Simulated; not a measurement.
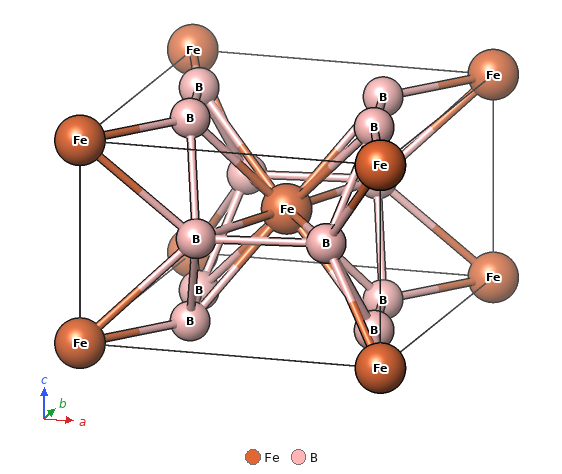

The crystal in a ball-and-stick representation, seen slightly off an axis. The conventional unit cell is outlined; an atom on or near a face, edge or corner is repeated at each equivalent position. Cell: a = 4.52 Å, b = 5.28 Å, c = 3.01 Å, α = 90.00°, β = 90.00°, γ = 90.00°.

The initial geometry was a structure as deposited in the Crystallography Open Database. Earlier steps of the study, as a rule a relaxation of our own, may have changed the cell and positions, so they can lie some per cent off the listed ones. An electronic-structure calculation with the program was run on it.

Q: What can be read from this drawing?

A: Composition: FeB4. The atoms follow space group Pnnm (No. 58); the Bravais lattice is primitive orthorhombic. One cell contains 2 Fe, 8 B, 10 atoms in all.

Calculation details: unnamed code, DFT PBE, scalar-relativistic, plane waves, PAW; plane waves to 420 eV, an 8×8×12 k-point grid, Gaussian smearing of 0.1 eV, no spin polarisation (a spin-restricted run, not always the ground state).

Q: Classify it as metallic or gapped, with the value.

A: A metal: bands cross the Fermi level.

Q: What net charge does each kind of atom have (Bader)?

A: Fe +0.47 e; B -0.19 to -0.04 e.

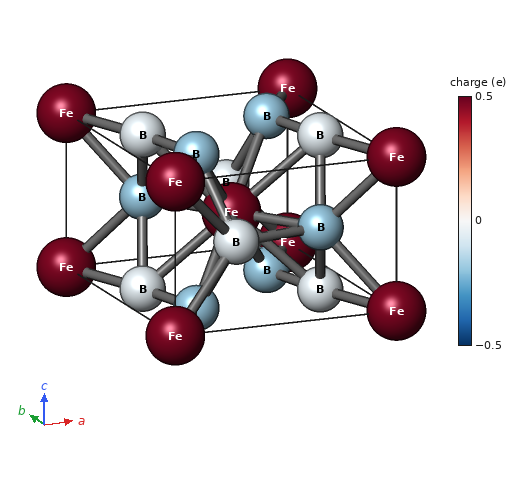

The atoms coloured by those charges. The run's cell of 10 atoms is drawn.

Q: Is the structure relaxed at this level of theory?

A: Yes. All forces vanish to within 0.01 eV/Å. The pressure is 0.0 GPa, close to zero.

A run of the PBE single point behind this (10 atoms in its input) took 3.8 min on one thread of Arm Neoverse V1, with a peak memory of 0.89 GiB. Command: `dft run input.yaml --threads 1 --pin off --max-ram 2560MiB --backend cpu --events-out ev --progress --plain --runs-dir out`. The host was shared with other jobs. The program was a development build.
